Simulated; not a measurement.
**CaS (Oldhamite): optical spectrum from first principles**

Aim: the dielectric function of CaS (Oldhamite), and the optical constants that follow from it. The cell comes from an older database entry, whose edges can differ from later determinations, mostly by under a per cent.

Calculated with an electronic-structure code; DFT, PBE, plane-wave PAW, default files, scalar-relativistic, independent-particle optical response without local fields.

The database entry behind the starting cell differs from later determinations by our own check (0.1 to 0.3 % short, probably kX units), so it need not match the best structure at ambient conditions.

## Step 1: Set-up

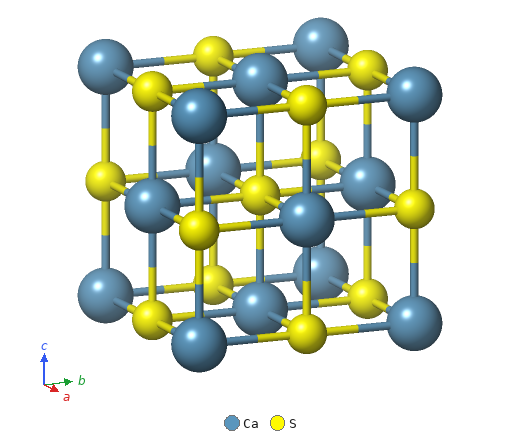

The starting structure, seen slightly off an axis (calcium blue, sulfur yellow). This picture shows the conventional cell, with its axes. Some periodic images of atoms are drawn too.

## Step 2: Ground state and bands

The self-consistent density comes first; it also tells whether there is a gap, which decides the occupations and the need for a Drude term.

This step: DFT, PBE, plane-wave PAW, default files, scalar-relativistic, ground state.

input.yaml reads:

```yaml
crystal:
  lattice:
    - [0.0, 2.843, 2.843]
    - [2.843, 0.0, 2.843]
    - [2.843, 2.843, 0.0]
  atoms:
    - { symbol: Ca, position: [0.0, 0.0, 0.0] }
    - { symbol: S, position: [0.5, 0.5, 0.5] }
kpoints:
  mp_grid: { grid: [7, 7, 7] }
  band_path:
    path:
      - [[0.0, 0.0, 0.0], [0.5, 0.0, 0.5], [0.5, 0.25, 0.75], [0.375, 0.375, 0.75], [0.0, 0.0, 0.0], [0.5, 0.5, 0.5], [0.625, 0.25, 0.625], [0.5, 0.25, 0.75], [0.5, 0.5, 0.5], [0.375, 0.375, 0.75]]
      - [[0.625, 0.25, 0.625], [0.5, 0.0, 0.5]]
    npoints: 6
scf:
  occupations: { method: fermi_dirac, width: 0.05 }
  n_extra_bands: 6
hamiltonian:
  xc: pbe
  pseudopotentials: { kind: paw }
output:
  forces: true
  stress: true
  populations: true
  write_bands: true
  write_density: true
  write_potential: true
  elf: true
  volumetric_format: npy
```

Launch:

```sh
$ dft run input.yaml --threads 4 --pin off --max-ram 8192MiB --backend cpu --events-out ev --progress --plain --runs-dir out
```

Numbers of over 12 decimals in the logs are rounded to 6 here.

The log of the run:

```text
scf.n_extra_bands = 6 over 8 filled bands (N_el = 16.0): the run solves 14 bands
Engine: dft, aarch64-unknown-linux-gnu
Pseudopotentials: kind: paw
Pseudopotential: Ca, paw, valence charge 10, recommended cutoff 420 eV (normal), Ca.paw
Pseudopotential: S, paw, valence charge 6, recommended cutoff 420 eV (normal), S.paw
Functional definition: PBE
  parameter kappa = 0.804
  parameter beta = 0.066725
  exchange = pbe_x(kappa = kappa, mu = beta*pi^2/3)
  correlation = pbe_c(beta = beta)
Crystal: 2 atoms, lattice volume = 45.958 Å³
Basis set: ecut = 420 eV, 893 PW (Γ), exchange–correlation on 54×54×54 points (8 copies of the dense FFT grid, shifted against one another)
Bands: 14, of which v1, the nominal top of the filled ones, is band 8 counted from 1 (7 counted from 0)
Symmetry: 48 space group operations
Space group: Fm-3m (ITA 225), of the structure as read, at distance tolerance 3.6e-5 Å
k-points: 20 of 343
Non-local potential: Ca, projectors of the file, l = 0: 3, l = 1: 2, l = 2: 2
Non-local potential: S, projectors of the file, l = 0: 2, l = 1: 2, l = 2: 2
PAW form: soft (Blöchl's): semilocal exchange-correlation on the pseudo side does not see the compensation charge
PAW one-centre angular grid: Ca, 110 points (default); XC on 64 Gauss nodes
PAW one-centre angular grid: S, 110 points (default); XC on 64 Gauss nodes
Initial density: superposition of atomic densities (neutral atoms: chi_scale 0, normalization atom), corrected by the library's trained network
Initial wavefunctions: pseudopotential atomic-orbital guess
Functional: x = pbe(κ = 0.804, μ = 0.219515), c = pbe(β = 0.066725)
SCF iter   1: F=—  HF=-2723.260420 eV  |F-HF|=—  |Δ(HF+E_count)|=         —  Δρ=3.57e-4  dr2=4.09e-5  ethr=1.77e-3  ⟨swp⟩=7.8  Hψ=1936  notcnv=0  defer=2
preconditioner: auto → none  [insulator: Δε(μ)=2.412 eV  Ē_g=16.912 eV  σ=0.050 eV  W_gap=1.00  n_scr=14 (ndim 8)  ℏωp=20.5 eV  f_vac=0.000  D(μ)=0.00/eV (n_scr^D=0)  ε∞_Penn≈2.5]
SCF iter   2: F=—  HF=-2723.260441 eV  |F-HF|=—  |Δ(HF+E_count)|=   2.07e-5  Δρ=3.87e-4  dr2=1.18e-4  ethr=2.55e-7  ⟨swp⟩=3.0  Hψ=650  notcnv=0  defer=7
SCF iter   3: F=—  HF=-2723.260420 eV  |F-HF|=—  |Δ(HF+E_count)|=   2.10e-5  Δρ=1.65e-4  dr2=1.62e-5  ethr=2.55e-7  ⟨swp⟩=2.3  Hψ=352  notcnv=0  defer=7
SCF iter   4: F=—  HF=-2723.260436 eV  |F-HF|=—  |Δ(HF+E_count)|=   1.54e-5  Δρ=4.02e-5  dr2=8.20e-7  ethr=1.02e-7  ⟨swp⟩=2.0  Hψ=390  notcnv=0  defer=7
SCF iter   5: F=—  HF=-2723.260436 eV  |F-HF|=—  |Δ(HF+E_count)|=   5.58e-7  Δρ=2.66e-5  dr2=6.00e-7  ethr=5.13e-9  ⟨swp⟩=2.0  Hψ=403  notcnv=0  defer=7
SCF iter   6: F=—  HF=-2723.260436 eV  |F-HF|=—  |Δ(HF+E_count)|=   1.56e-7  Δρ=1.16e-5  dr2=1.17e-7  ethr=3.75e-9  ⟨swp⟩=2.0  Hψ=295  notcnv=0  defer=7
SCF iter   7: F=-2723.260436 eV  HF=-2723.260436 eV  |F-HF|=4.68e-9  |Δ(HF+E_count)|=   3.89e-8  Δρ=2.48e-6  dr2=5.38e-9  ethr=6.25e-10  ⟨swp⟩=10.9  Hψ=1627  notcnv=0
SCF 1 converged in 7 iterations: F = -2723.260436 eV  dr2 = 5.38e-9
  greatest PAW one-centre occupation: 0.995 electrons in one spin orbital (limit 2), on the Ca atom at site 0 (counted from 0), in its partial waves of l = 0
NSCF: frozen V_eff on 62 k-points
SCF converged after 7 iterations
Free energy (F): -2723.260436 eV
Harris-Foulkes:  -2723.260436 eV  (|F-HF|=4.68e-9)
Internal energy: -2723.260436 eV  (E = F + TS)
E sigma→0 (E₀):  -2723.260436 eV
Fermi energy:    7.210772 eV
--- Per-component energies (eV) ---
  E_band       = -133.792748
  E_kinetic    = 386.705060
  E_local      = -821.692460  (includes V_loc(G=0)·N_el)
  E_nonlocal   = 91.688848
  E_hartree    = 269.948764
  E_xc         = -236.099704
  E_vxc        = -260.926534  (∫ρ·V_xc dr)
  E_paw        = -1458.676848  (= ΣΔE_a)
  E_vpaw       = -69.466071  (= ΣTr[D̂ρ^β])
  E_aug_tail   = -0.000004  (compensation charges beyond the density's cutoff)
  E_ewald      = -955.134092
  E_smearing   = -0.000000  (= −TS)
  E_closure    = 0.000000  (closes the sum)
  Σ components = -2723.260436   (vs F -2723.260436, Δ=0.00e0)
--- Forces (eV/Å), atoms counted from 1 ---
  atom   1  Ca    -0.00000000     0.00000000     0.00000000
  atom   2  S      0.00000000    -0.00000000     0.00000000
  max |Σ_I F_I| component: 8.74e-30 eV/Å
--- Stress (GPa, compression-positive) ---
        0.796871      -0.000000       0.000000
        0.000000       0.796871       0.000000
        0.000000      -0.000000       0.796871
  P = ⅓ Tr σ = 0.7969 GPa (7.969 kbar)
--- Band table (eV; the first three rows and the last of 20) ---
  k-point 0: bands = [... 4 lower, -5.3172, 6.0181, 6.0181, 6.0181, 10.1814, 10.1814, 10.1814, 10.2022, ... 2 higher]
  k-point 1: bands = [... 4 lower, -5.1773, 5.1957, 5.7330, 5.7330, 10.1849, 10.4751, 10.4751, 11.1618, ... 2 higher]
  k-point 2: bands = [... 4 lower, -4.8424, 3.8821, 5.2271, 5.2271, 10.3965, 11.2043, 11.2043, 12.5425, ... 2 higher]
  k-point 19: bands = [... 4 lower, -4.5684, 4.0559, 4.1335, 4.7290, 10.4250, 11.3768, 12.2120, 12.5516, ... 2 higher]
--- Löwdin populations: 2 sites ---
  site symbol       q [e]
     0     Ca      8.4336
     1      S      7.2913
  spilling = 0.017189 (of n_electrons = 16.000000)
```

Wall time 1.1 s (4 threads of Arm Neoverse V2, shared host); peak memory 0.29 GiB; 2.2 s of CPU time.

Reading the cycles: dr2 is the Hartree energy of the density residual (eV), the measure of convergence; HF is the Harris–Foulkes estimate of the energy, which meets the free energy F at convergence.

Read-outs, printed or worked out from the files:

```
free energy                  : -2723.2604 eV
Fermi energy                 : 7.211 eV
gap by band count            : 2.418 eV
electrons                    : 16
symmetry operations          : 48
pressure                     : 0.7969 GPa
gap on the k-mesh            : 2.418 eV
volume                       : 45.96 Å³
gap on the path              : 2.351 eV
least direct gap on the path : 3.161 eV
```

There is a gap, 2.35 eV on the path, so no carriers' term is needed. The cell is left with a pressure of 0.8 GPa, as it stands unrelaxed at this level.

The electronic bands at the labelled points (eV, zero at the Fermi level; v1 is the highest filled band, c1 the lowest empty one):

```tsv
point	v4	v3	v2	v1	c1	c2	c3	c4
Γ	-12.53	-1.19	-1.19	-1.19	2.97	2.97	2.97	2.99
X	-11.90	-3.48	-2.00	-2.00	1.16	4.41	4.85	5.60
W	-11.78	-2.98	-2.98	-2.75	3.64	3.64	4.81	5.25
K	-11.80	-3.24	-3.07	-2.22	2.49	5.12	5.24	5.25
Γ	-12.53	-1.19	-1.19	-1.19	2.97	2.97	2.97	2.99
L	-11.71	-4.30	-2.35	-2.35	4.03	4.88	5.02	5.02
U	-11.80	-3.24	-3.07	-2.22	2.49	5.12	5.24	5.25
W	-11.78	-2.98	-2.98	-2.75	3.64	3.64	4.81	5.25
L	-11.71	-4.30	-2.35	-2.35	4.03	4.88	5.02	5.02
K	-11.80	-3.24	-3.07	-2.22	2.49	5.12	5.24	5.25
jump to U	-11.80	-3.24	-3.07	-2.22	2.49	5.12	5.24	5.25
X	-11.90	-3.48	-2.00	-2.00	1.16	4.41	4.85	5.60
```

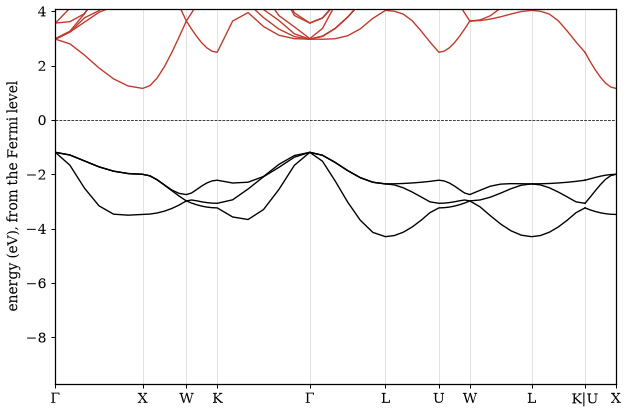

Electronic bands along the path; lines of filled and empty bands in two colours.

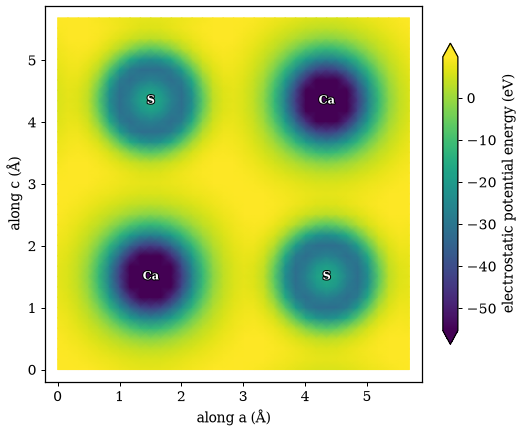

Electrostatic potential energy in the ac plane of the conventional cell at fractional y = 0.000, with atoms of Ca and S within 0.2 Å of it. With pseudopotentials it is smooth inside the atoms' cores, unlike the true potential. The map starts off the cell's origin, so that atoms lie inside it.

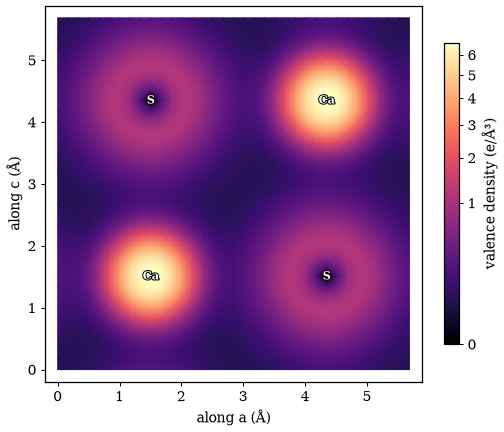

Valence density in the ac plane of the conventional cell at fractional y = 0.000, with atoms of Ca and S within 0.2 Å of it. It is the smooth field of the valence electrons, not physical close to the nuclei. The map starts off the cell's origin, so that atoms lie inside it. The colour scale is stretched toward low values.

## Step 3: Spectrum

The spectrum is a sum over vertical transitions between filled and empty bands at the fixed density, so many empty bands are needed.

This step: DFT, PBE, plane-wave PAW, default files, scalar-relativistic, independent-particle optical response without local fields.

input.yaml, the sections that differ from step 2:

```yaml
kpoints:
  mp_grid: { grid: [7, 7, 7] }
scf:
  occupations: { method: fixed }
output:
  optics:
    e_range: [0, 22]
    de: 0.05
    sigma: 0.15
    nscf_kmesh: { grid: [12, 12, 12] }
    bands: { spectra_wanted_up_to: 22 }
# crystal, hamiltonian: as in step 2
```

The log of the run:

```text
[...]
Crystal: 2 atoms, lattice volume = 45.958 Å³
Basis set: ecut = 420 eV, 893 PW (Γ)
Bands: 12, of which v1, the nominal top of the filled ones, is band 8 counted from 1 (7 counted from 0)
Symmetry: 48 space group operations
[...]
k-points: 20 of 343
[...]
SCF iter   1: F=—  HF=-2723.260601 eV  |F-HF|=—  |Δ(HF+E_count)|=         —  Δρ=3.55e-4  dr2=3.37e-5  ethr=1.77e-3  ⟨swp⟩=4.5  Hψ=1352  notcnv=0  defer=10
[...]
SCF iter   9: F=-2723.260443 eV  HF=-2723.260443 eV  |F-HF|=1.00e-11  |Δ(HF+E_count)|=  3.73e-11  Δρ=1.09e-7  dr2=9.71e-12  ethr=1.00e-12  ⟨swp⟩=3.1  Hψ=1083  notcnv=0
SCF 1 converged in 9 iterations: F = -2723.260443 eV  dr2 = 9.71e-12
[...]
NSCF: frozen V_eff on 72 k-points
[...]
output.optics: what the bands over the 35 summed would add to eps1, eps2 and the energy-loss function is held between a lower and an upper bound (6 Lanczos steps). eps1, eps2 and their loss function (loss_summed_bands) are given on every row as the summed bands alone make them. Along an axis, on a row where the two bounds hold the loss function to about 1 % of the greater of itself and 0.5 % of |1/eps|, its cell (loss_completed) is given, with the completed eps1 and eps2 that it is formed of (a cell that is left empty reads nan in the table and null in the record). The two bounds hold it so along every axis on all 441 rows up to 22.000 eV. [rest of the remark cut]
SCF converged after 9 iterations
Free energy (F): -2723.260443 eV
[...]
Internal energy: -2723.260443 eV  (E = F + TS)
E sigma→0 (E₀):  -2723.260443 eV
Fermi energy:    6.018164 eV
[...]
--- Band table (eV; the first three rows and the last of 20) ---
  k-point 0: bands = [... 4 lower, -5.3171, 6.0182, 6.0182, 6.0182, 10.1814, 10.1814, 10.1814, 10.2022]
  k-point 1: bands = [... 4 lower, -5.1772, 5.1958, 5.7331, 5.7331, 10.1849, 10.4750, 10.4750, 11.1618]
  k-point 2: bands = [... 4 lower, -4.8423, 3.8822, 5.2272, 5.2272, 10.3965, 11.2043, 11.2043, 12.5424]
  k-point 19: bands = [... 4 lower, -4.5684, 4.0559, 4.1335, 4.7291, 10.4250, 11.3767, 12.2119, 12.5515]
```

Wall time 5.2 s (4 threads); peak memory 0.66 GiB; 19 s of CPU time.

This step gave:

- electronic dielectric constant ε∞, mean over x, y and z (by symmetry where fewer were run): 5.461
- absorption onset, first axis (α over 10⁴ cm⁻¹, or the direct gap if that lies higher): 3.161 eV
- main peak of Im epsilon, first axis: 6.241 eV
- centre of weight of the strongest loss peak in the window: 17.29 eV
- photocurrent from vertical transitions in a film 500 nm thick on a perfect mirror (two passes), AM1.5G, no front reflection, all carriers collected: 1.162 mA/cm²
- least direct gap on the mesh: 3.161 eV
- bands summed: 35
- spectra valid up to: 28.43 eV
- program's estimate of the k-sum error in Im epsilon: 0.22 %
- electrons in the f-sum: 12.19

Table of Im ε, any direction by photon energy; read off at these points:

```tsv
photon energy (eV)	Im ε, any direction
2.0	0
4.0	4.39
6.0	7.59
6.2	8.12
8.0	5.83
10.0	1.35
12.0	2.38
14.0	0.871
16.0	0.454
18.0	0.155
20.0	0.106
22.0	0.0306
```

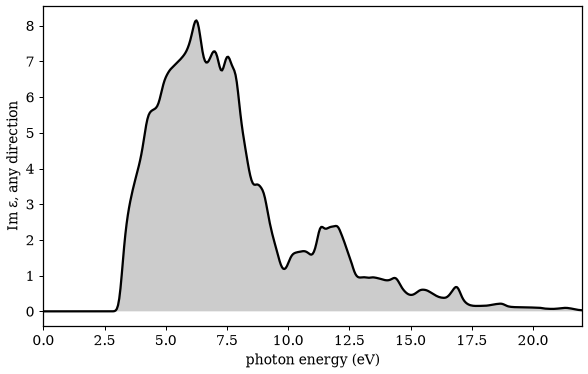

Im ε, any direction against photon energy.

Re ε, any direction against photon energy:

```tsv
photon energy (eV)	Re ε, any direction
0	5.46
2	6.15
4	8.38
6	3.97
8	-2.23
10	-0.328
12	-0.573
14	-0.218
16	0.0510
18	0.411
20	0.718
22	1.09
```

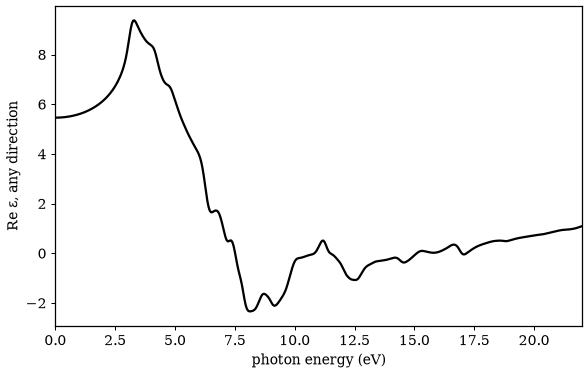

Re ε, any direction against photon energy.

The refractive index n and extinction k by photon energy:

```tsv
photon energy (eV)	n	k
0	2.34	0
2	2.48	0
4	2.99	0.735
6	2.50	1.52
8	1.42	2.06
10	0.727	0.926
12	0.969	1.23
14	0.583	0.747
16	0.504	0.450
18	0.652	0.119
20	0.850	0.0624
22	1.05	0.0146
```

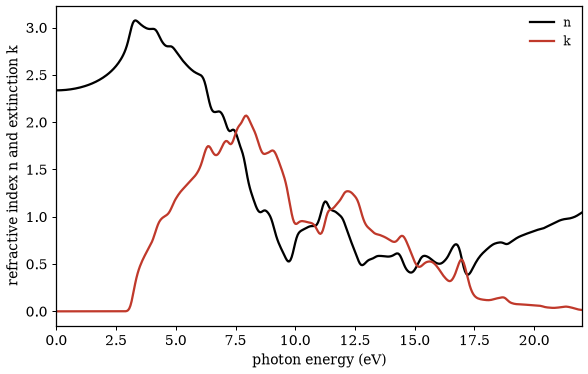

Refractive index n and extinction k, plotted against photon energy.

The reflectivity at normal incidence, any direction has structure finer than the step of the table below, so its rows give means over 2 eV, whole bins alone (the curve runs from 0 to 22 eV). Peaks (eV: height): 9.6: 47.7, 12.7: 41.8, 14.7: 32.6, 17.1: 25.3.

The reflectivity at normal incidence, any direction by photon energy; means over each step:

```tsv
photon energy (eV)	reflectivity at normal incidence, any direction (%)
2	18.6
4	27.1
6	31.3
8	39.7
10	31.6
12	28.5
14	27.1
16	15.0
18	8.90
20	0.937
```

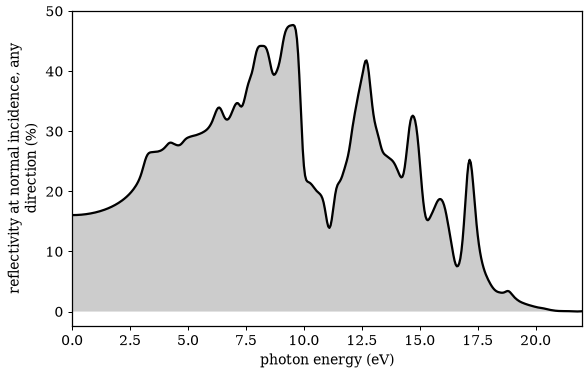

Reflectivity at normal incidence, any direction against photon energy.

Values under 1 per cm are given as 1. The absorption coefficient, any direction by photon energy:

```tsv
photon energy (eV)	absorption coefficient, any direction (1/cm)
0.00	1
1.00	1
2.00	1
3.00	3588
4.00	3.0e5
5.00	6.0e5
6.00	9.2e5
7.00	1.3e6
8.00	1.7e6
9.00	1.5e6
10.00	9.4e5
11.00	9.2e5
12.00	1.5e6
13.00	1.2e6
14.00	1.1e6
15.00	7.9e5
16.00	7.3e5
17.00	9.3e5
18.00	2.2e5
19.00	1.8e5
20.00	1.3e5
21.00	85422
22.00	32606
```

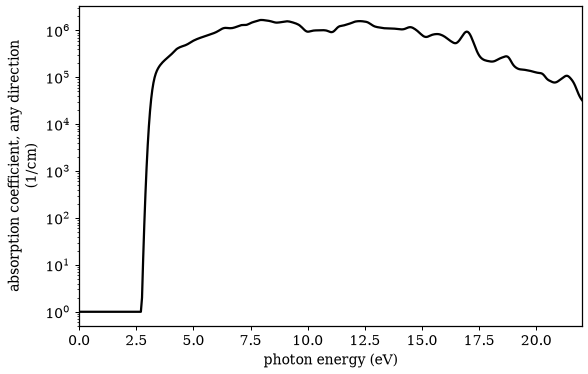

Absorption coefficient, any direction against photon energy.

From ε follow the optical constants at some laser and lamp lines:

```tsv
wavelength (nm)	n	k	R (%)	1/α
1550	2.36	0.000	16.3	over 1 mm
1064	2.38	0.000	16.7	over 1 mm
532	2.55	0.000	19.0	over 1 mm
450	2.69	0.000	21.0	over 1 mm
405	2.92	0.036	24.0	889 nm
365	3.06	0.397	26.5	73 nm
308	2.99	0.751	27.4	33 nm
```

Rows near the edge hang on the gap, which this functional as a rule makes too small, and phonon-assisted absorption is left out.

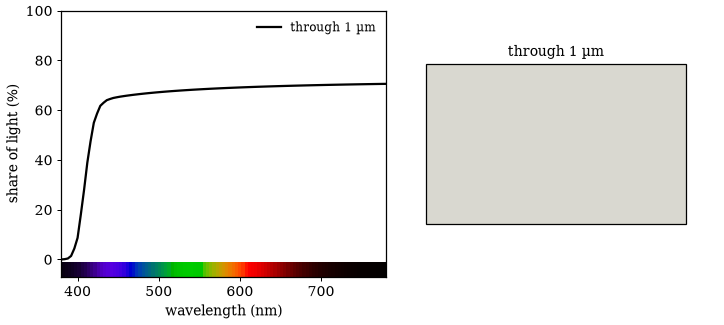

Light through 1 µm across the visible range, with the colour that it makes of daylight (sRGB).

A film 1 µm thick would pass 68 % of daylight and look colourless, dimmed by reflection in transmission (x = 0.319, y = 0.338).

The f-sum over the summed bands holds 12.2 of the cell's 16 electrons outside the frozen cores, 8 of which lie in bands more than 12 eV below the Fermi level, whose transitions come at higher energies. Up to 22 eV the strength has a mean oscillator energy of 7.1 eV, close to the main peak.

[end of part 1 of 2]

[Logs are printed without paths, hosts, clocks, repeated set-up lines and the standing remarks that a program may print on its own settings, such as how far it seeks lower states.]

[Hosts, paths, dates, database ids (printed as entryN), source tags and the programs' standing remarks are cut or masked in the printed files.]
